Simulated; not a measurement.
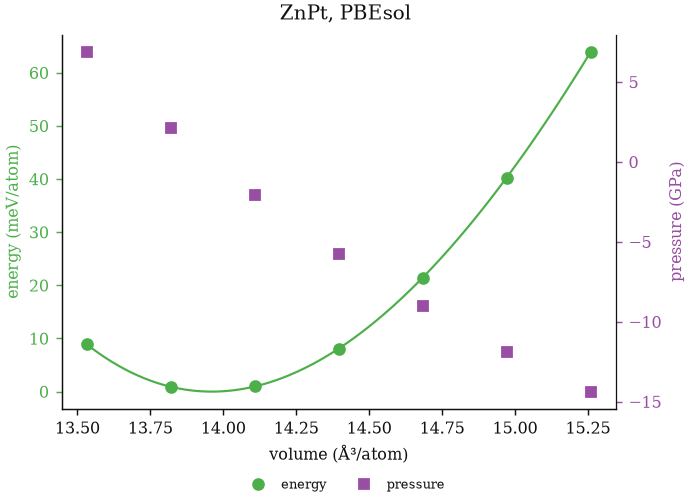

Calculation: all-electron LAPW DFT, no spin polarisation; energies at scaled volumes of the given cell, shape and fractions fixed, counted from the fit's minimum, third-order Birch-Murnaghan fit. Level: PBEsol.

- k mesh: 9×9×8
- occupations: Fermi–Dirac
- smearing width: 0.05 eV
- potentials: all electron LAPW, scalar relativistic
- program settings: basis error eV/atom 0.0005

Cell as given: a = 2.864 Å, b = 2.864 Å, c = 3.510 Å, α = 90.00°, β = 90.00°, γ = 90.00°; 2 atoms.

**Figure.** Energy and pressure against volume for ZnPt, space group P4/mmm (No. 123).

A third-order Birch–Murnaghan fit gives V0 = 13.96 Å³/atom, B0 = 204 GPa and B′ = 5.2. The energy is 8.91 meV/atom at volume 13.53 Å³/atom and 63.91 meV/atom at 15.26 Å³/atom; the lowest computed point is at volume 13.82 Å³/atom (0.92 meV/atom), in a single well. The pressure falls from 6.88 GPa at volume 13.53 Å³/atom to −14.37 GPa at 15.26 Å³/atom, and changes sign near 13.96 Å³/atom.

Caveats: spin-orbit coupling left out, heavy elements; shape and atomic fractions are frozen while scaling, which makes layered, chain and framework solids too stiff.

The PBEsol equation of state behind this (2 atoms in its input) needed 4.4 min of wall time on one thread of AMD EPYC 7R43 (Zen 3). The host was shared with other jobs. The program was a development build.
